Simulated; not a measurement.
# WGe (septet): PBE, BLYP, r2SCAN, B97M-V, PBE0, B3LYP over vertical spin and charge gaps, def2-QZVPP

How well do these functionals follow the top wave-function level for WGe (septet) over vertical spin and charge gaps?

The runs use an electronic-structure code, Gaussian basis; def2-QZVPP, all electrons in the functionals.

To be run: PBE, BLYP, r2SCAN, B97M-V, PBE0, B3LYP, at charge 0, septet; charge 0, quintet; charge 0, nonet; charge 1, sextet; charge 1, octet.

10 further runs of the same task are left out: 10 set aside as unsound or not needed. Runs told in other sessions of the task aren't counted.

## (1) The geometry

The geometry is a PBE0/def2-TZVP stationary point (not a proven minimum). No spin-orbit coupling is included. Elements past krypton take def2 core potentials. The filled d shell of Ge may be among the frozen orbitals whatever the setting's name suggests.

2 atoms, charge 0, spin multiplicity 7.

Atoms are counted from 1 here; the program's logs count them from 0.

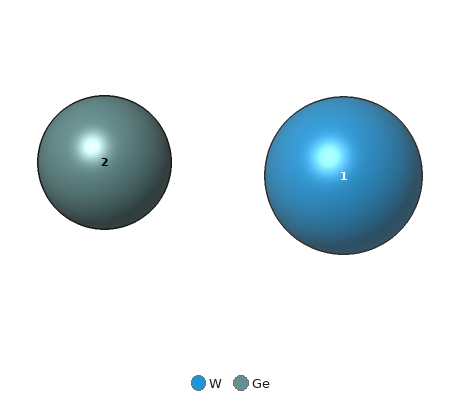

The structure; tungsten blue, germanium teal; atoms are numbered from 1 in the order of the file.

As a file:

```xyz
2

W     0.00000    0.00000    0.00000
Ge    0.00000    0.00000    2.56920
```

No dispersion term is added; B97M-V holds VV10 nonlocal correlation. B3LYP takes the VWN-RPA correlation.

The geometry shown and the zero of energy belong to the point charge 0, septet. The yardstick, RCCSD(T), and other wave-function levels (R restricted, U unrestricted, valence and pair active spaces) come from earlier runs.

## (2) PBE, charge 0, septet

File in.yaml:

```yaml
crystal:
  periodic: [false, false, false]
  atoms:
    - {symbol: W, position_ang: [0.000000, 0.000000, 0.000000]}
    - {symbol: Ge, position_ang: [0.000000, 0.000000, 2.569200]}
basis:
  gaussian: {orbitals: "def2-QZVPP.json"}
magnetization: {spin_polarized: true, initial_magnetization: 6}
hamiltonian: {xc: {name: PBE}}
output: {orbitals: {seedname: orbitals}}
```

The run is started by

```bash
$ dft run in.yaml --threads 2 --pin off --events-out ev --progress --plain --max-ram 16896MiB --backend cuda --devices 0, --max-vram 18GiB
```

The program printed, cut to the lines that bear on the results:

```text
Functional definition: PBE
  name "PBE"
  cite "Perdew, Burke & Ernzerhof, Phys. Rev. Lett. 77, 3865 (1996) doi:10.1103/PhysRevLett.77.3865"
  parent pbe
[...]
920 factors; their error is unknown
[...]
mean field -58333.10020215 eV, -2143.7018928336 hartree, gradient 1.2e-5 eV, S^2 12.021121; 12 other end points of the search recorded, 0 dependent functions left out
reference -58333.10023619 eV, -2143.7018940845 hartree; 26, 20 occupied and 144, 150 virtual orbitals, 920 factors
Total energy: -58333.10023619 eV, -2143.7018940845 hartree
```

Wall time 6.5 s (1 × H100 (card shared with other runs) with 2 threads of AMD EPYC 7R13, shared host); peak host memory 0.86 GiB.

From the report: ⟨S²⟩ of the determinant 12.021 (pure septet: 12.00).

## (3) PBE, charge 0, quintet

in.yaml, as its differences from that of step 2:

```diff
@@ -7,3 +7,3 @@
   gaussian: {orbitals: "def2-QZVPP.json"}
-magnetization: {spin_polarized: true, initial_magnetization: 6}
+magnetization: {spin_polarized: true, initial_magnetization: 4}
 hamiltonian: {xc: {name: PBE}}
```

Launched as before.

The program printed, cut to the lines that bear on the results:

```text
Functional definition: PBE
  name "PBE"
  cite "Perdew, Burke & Ernzerhof, Phys. Rev. Lett. 77, 3865 (1996) doi:10.1103/PhysRevLett.77.3865"
  parent pbe
[...]
920 factors; their error is unknown
[...]
mean field -58333.79996518 eV, -2143.7276086508 hartree, gradient 1.7e-5 eV, S^2 6.364940; 9 other end points of the search recorded, 0 dependent functions left out
reference -58333.79999828 eV, -2143.7276098672 hartree; 25, 21 occupied and 145, 149 virtual orbitals, 920 factors
Total energy: -58333.79999828 eV, -2143.7276098672 hartree
```

It took 6 s on 1 × H100 (card shared with other runs) with 2 threads of AMD EPYC 7R13, shared host; peak host memory 0.86 GiB.

From the report: ⟨S²⟩ of the determinant 6.365 (pure quintet: 6.00).

From charge 0, septet: -16.1 kcal/mol.

## (4) PBE, charge 0, nonet

in.yaml, as its differences from that of step 3:

```diff
@@ -7,3 +7,3 @@
   gaussian: {orbitals: "def2-QZVPP.json"}
-magnetization: {spin_polarized: true, initial_magnetization: 4}
+magnetization: {spin_polarized: true, initial_magnetization: 8}
 hamiltonian: {xc: {name: PBE}}
```

Same command.

The program printed, cut to the lines that bear on the results:

```text
Functional definition: PBE
  name "PBE"
  cite "Perdew, Burke & Ernzerhof, Phys. Rev. Lett. 77, 3865 (1996) doi:10.1103/PhysRevLett.77.3865"
  parent pbe
[...]
920 factors; their error is unknown
[...]
mean field -58331.95893298 eV, -2143.6599519653 hartree, gradient 3.6e-5 eV, S^2 20.002236; 7 other end points of the search recorded, 0 dependent functions left out
reference -58331.95897074 eV, -2143.6599533529 hartree; 27, 19 occupied and 143, 151 virtual orbitals, 920 factors
Total energy: -58331.95897074 eV, -2143.6599533529 hartree
```

Run time: 3.5 s. Hardware: 1 × H100 (card shared with other runs) with 2 threads of AMD EPYC 7R13, shared host; peak host memory 0.85 GiB.

From the report: ⟨S²⟩ of the determinant 20.002 (pure nonet: 20.00).

From charge 0, septet: +26.3 kcal/mol.

## (5) PBE, charge 1, sextet

in.yaml, as its differences from that of step 4:

```diff
@@ -7,3 +7,4 @@
   gaussian: {orbitals: "def2-QZVPP.json"}
-magnetization: {spin_polarized: true, initial_magnetization: 8}
+total_charge: 1
+magnetization: {spin_polarized: true, initial_magnetization: 5}
 hamiltonian: {xc: {name: PBE}}
```

Launched as before.

The program printed, cut to the lines that bear on the results:

```text
Functional definition: PBE
  name "PBE"
  cite "Perdew, Burke & Ernzerhof, Phys. Rev. Lett. 77, 3865 (1996) doi:10.1103/PhysRevLett.77.3865"
  parent pbe
[...]
920 factors; their error is unknown
[...]
mean field -58326.85173845 eV, -2143.4722660279 hartree, gradient 2.7e-5 eV, S^2 8.772070; 8 other end points of the search recorded, 0 dependent functions left out
reference -58326.85177727 eV, -2143.4722674546 hartree; 25, 20 occupied and 145, 150 virtual orbitals, 920 factors
Total energy: -58326.85177727 eV, -2143.4722674546 hartree
```

Run time: 4.1 s. Hardware: 1 × H100 (card shared with other runs) with 2 threads of AMD EPYC 7R13, shared host; peak host memory 0.84 GiB.

From the report: ⟨S²⟩ of the determinant 8.772 (pure sextet: 8.75).

From charge 0, septet: +144.1 kcal/mol.

## (6) PBE, charge 1, octet

in.yaml, as its differences from that of step 5:

```diff
@@ -8,3 +8,3 @@
 total_charge: 1
-magnetization: {spin_polarized: true, initial_magnetization: 5}
+magnetization: {spin_polarized: true, initial_magnetization: 7}
 hamiltonian: {xc: {name: PBE}}
```

The command is unchanged.

The program printed, cut to the lines that bear on the results:

```text
Functional definition: PBE
  name "PBE"
  cite "Perdew, Burke & Ernzerhof, Phys. Rev. Lett. 77, 3865 (1996) doi:10.1103/PhysRevLett.77.3865"
  parent pbe
[...]
920 factors; their error is unknown
[...]
mean field -58325.42530077 eV, -2143.4198454103 hartree, gradient 2.2e-5 eV, S^2 15.752645; 6 other end points of the search recorded, 0 dependent functions left out
reference -58325.42534383 eV, -2143.4198469926 hartree; 26, 19 occupied and 144, 151 virtual orbitals, 920 factors
Total energy: -58325.42534383 eV, -2143.4198469926 hartree
```

Run time: 3.4 s. Hardware: 1 × H100 (card shared with other runs) with 2 threads of AMD EPYC 7R13, shared host; peak host memory 0.84 GiB.

From the report: ⟨S²⟩ of the determinant 15.753 (pure octet: 15.75).

From charge 0, septet: +177.0 kcal/mol.

## (7) BLYP, charge 0, septet

File in.yaml:

```yaml
crystal:
  periodic: [false, false, false]
  atoms:
    - {symbol: W, position_ang: [0.000000, 0.000000, 0.000000]}
    - {symbol: Ge, position_ang: [0.000000, 0.000000, 2.569200]}
basis:
  gaussian: {orbitals: "def2-QZVPP.json"}
magnetization: {spin_polarized: true, initial_magnetization: 6}
hamiltonian: {xc: {name: BLYP}}
```

Launched as before.

The program printed, cut to the lines that bear on the results:

```text
Functional definition: BLYP
  name "BLYP"
  cite "Becke, Phys. Rev. A 38, 3098 (1988) doi:10.1103/PhysRevA.38.3098"
  cite "Lee, Yang & Parr, Phys. Rev. B 37, 785 (1988) doi:10.1103/PhysRevB.37.785"
[...]
920 factors; their error is unknown
[...]
mean field -58341.83013199 eV, -2144.0227118380 hartree, gradient 3.1e-5 eV, S^2 12.010193; 12 other end points of the search recorded, 0 dependent functions left out
reference -58341.83036934 eV, -2144.0227205605 hartree; 26, 20 occupied and 144, 150 virtual orbitals, 920 factors
Total energy: -58341.83036934 eV, -2144.0227205605 hartree
```

Run time: 8 s. Hardware: 1 × H100 (card shared with other runs) with 2 threads of AMD EPYC 7R13, shared host; peak host memory 0.86 GiB.

From the report: ⟨S²⟩ of the determinant 12.010 (pure septet: 12.00).

## (8) BLYP, charge 0, quintet

in.yaml, as its differences from that of step 7:

```diff
@@ -7,3 +7,3 @@
   gaussian: {orbitals: "def2-QZVPP.json"}
-magnetization: {spin_polarized: true, initial_magnetization: 6}
+magnetization: {spin_polarized: true, initial_magnetization: 4}
 hamiltonian: {xc: {name: BLYP}}
```

Same command.

The program printed, cut to the lines that bear on the results:

```text
Functional definition: BLYP
  name "BLYP"
  cite "Becke, Phys. Rev. A 38, 3098 (1988) doi:10.1103/PhysRevA.38.3098"
  cite "Lee, Yang & Parr, Phys. Rev. B 37, 785 (1988) doi:10.1103/PhysRevB.37.785"
[...]
920 factors; their error is unknown
[...]
mean field -58342.68002017 eV, -2144.0539446524 hartree, gradient 1.1e-5 eV, S^2 6.233313; 12 other end points of the search recorded, 0 dependent functions left out
reference -58342.68025791 eV, -2144.0539533892 hartree; 25, 21 occupied and 145, 149 virtual orbitals, 920 factors
Total energy: -58342.68025791 eV, -2144.0539533892 hartree
```

Run time: 5.5 s. Hardware: 1 × H100 (card shared with other runs) with 2 threads of AMD EPYC 7R13, shared host; peak host memory 0.86 GiB.

From the report: ⟨S²⟩ of the determinant 6.233 (pure quintet: 6.00).

From charge 0, septet: -19.6 kcal/mol.

## (9) BLYP, charge 0, nonet

in.yaml, as its differences from that of step 8:

```diff
@@ -7,3 +7,3 @@
   gaussian: {orbitals: "def2-QZVPP.json"}
-magnetization: {spin_polarized: true, initial_magnetization: 4}
+magnetization: {spin_polarized: true, initial_magnetization: 8}
 hamiltonian: {xc: {name: BLYP}}
```

The command is unchanged.

The program printed, cut to the lines that bear on the results:

```text
Functional definition: BLYP
  name "BLYP"
  cite "Becke, Phys. Rev. A 38, 3098 (1988) doi:10.1103/PhysRevA.38.3098"
  cite "Lee, Yang & Parr, Phys. Rev. B 37, 785 (1988) doi:10.1103/PhysRevB.37.785"
[...]
920 factors; their error is unknown
[...]
mean field -58340.31366702 eV, -2143.9669827782 hartree, gradient 3.3e-5 eV, S^2 20.001179; 7 other end points of the search recorded, 0 dependent functions left out
reference -58340.31390930 eV, -2143.9669916817 hartree; 27, 19 occupied and 143, 151 virtual orbitals, 920 factors
Total energy: -58340.31390930 eV, -2143.9669916817 hartree
```

Run time: 3.5 s. Hardware: 1 × H100 (card shared with other runs) with 2 threads of AMD EPYC 7R13, shared host; peak host memory 0.84 GiB.

From the report: ⟨S²⟩ of the determinant 20.001 (pure nonet: 20.00).

From charge 0, septet: +35.0 kcal/mol.

## (10) BLYP, charge 1, sextet

in.yaml, as its differences from that of step 9:

```diff
@@ -7,3 +7,4 @@
   gaussian: {orbitals: "def2-QZVPP.json"}
-magnetization: {spin_polarized: true, initial_magnetization: 8}
+total_charge: 1
+magnetization: {spin_polarized: true, initial_magnetization: 5}
 hamiltonian: {xc: {name: BLYP}}
```

Launched as before.

The program printed, cut to the lines that bear on the results:

```text
Functional definition: BLYP
  name "BLYP"
  cite "Becke, Phys. Rev. A 38, 3098 (1988) doi:10.1103/PhysRevA.38.3098"
  cite "Lee, Yang & Parr, Phys. Rev. B 37, 785 (1988) doi:10.1103/PhysRevB.37.785"
[...]
920 factors; their error is unknown
[...]
mean field -58335.78593065 eV, -2143.8005915356 hartree, gradient 1.6e-5 eV, S^2 8.761633; 8 other end points of the search recorded, 0 dependent functions left out
reference -58335.78619007 eV, -2143.8006010690 hartree; 25, 20 occupied and 145, 150 virtual orbitals, 920 factors
Total energy: -58335.78619007 eV, -2143.8006010690 hartree
```

Wall time 4 s (1 × H100 (card shared with other runs) with 2 threads of AMD EPYC 7R13, shared host); peak host memory 0.85 GiB.

From the report: ⟨S²⟩ of the determinant 8.762 (pure sextet: 8.75).

From charge 0, septet: +139.4 kcal/mol.

## (11) BLYP, charge 1, octet

in.yaml, as its differences from that of step 10:

```diff
@@ -8,3 +8,3 @@
 total_charge: 1
-magnetization: {spin_polarized: true, initial_magnetization: 5}
+magnetization: {spin_polarized: true, initial_magnetization: 7}
 hamiltonian: {xc: {name: BLYP}}
```

Launched as before.

The program printed, cut to the lines that bear on the results:

```text
Functional definition: BLYP
  name "BLYP"
  cite "Becke, Phys. Rev. A 38, 3098 (1988) doi:10.1103/PhysRevA.38.3098"
  cite "Lee, Yang & Parr, Phys. Rev. B 37, 785 (1988) doi:10.1103/PhysRevB.37.785"
[...]
920 factors; their error is unknown
[...]
mean field -58334.05613199 eV, -2143.7370226074 hartree, gradient 2.4e-5 eV, S^2 15.751520; 6 other end points of the search recorded, 0 dependent functions left out
reference -58334.05639329 eV, -2143.7370322097 hartree; 26, 19 occupied and 144, 151 virtual orbitals, 920 factors
Total energy: -58334.05639329 eV, -2143.7370322097 hartree
```

Run time: 3.6 s. Hardware: 1 × H100 (card shared with other runs) with 2 threads of AMD EPYC 7R13, shared host; peak host memory 0.84 GiB.

From the report: ⟨S²⟩ of the determinant 15.752 (pure octet: 15.75).

From charge 0, septet: +179.3 kcal/mol.

## (12) r2SCAN, charge 0, septet

File in.yaml:

```yaml
crystal:
  periodic: [false, false, false]
  atoms:
    - {symbol: W, position_ang: [0.000000, 0.000000, 0.000000]}
    - {symbol: Ge, position_ang: [0.000000, 0.000000, 2.569200]}
basis:
  gaussian: {orbitals: "def2-QZVPP.json"}
magnetization: {spin_polarized: true, initial_magnetization: 6}
hamiltonian: {xc: {name: r2SCAN}}
```

Launched as before.

The program printed, cut to the lines that bear on the results:

```text
Functional definition: r2SCAN
  name "r2SCAN"
  cite "Furness, Kaplan, Ning, Perdew & Sun, J. Phys. Chem. Lett. 11, 8208 (2020) doi:10.1021/acs.jpclett.0c02405"
  cite "Furness, Kaplan, Ning, Perdew & Sun, J. Phys. Chem. Lett. 11, 9248 (2020) doi:10.1021/acs.jpclett.0c03077"
  parent r2scan
[...]
920 factors; their error is unknown
[...]
mean field -58341.32878283 eV, -2144.0042875961 hartree, gradient 2.0e-5 eV, S^2 12.057456; 15 other end points of the search recorded, 0 dependent functions left out
reference -58341.32880115 eV, -2144.0042882693 hartree; 26, 20 occupied and 144, 150 virtual orbitals, 920 factors
Total energy: -58341.32880115 eV, -2144.0042882693 hartree
```

Run time: 7 s. Hardware: 1 × H100 (card shared with other runs) with 2 threads of AMD EPYC 7R13, shared host; peak host memory 0.9 GiB.

From the report: ⟨S²⟩ of the determinant 12.057 (pure septet: 12.00).

[end of part 1 of 3]
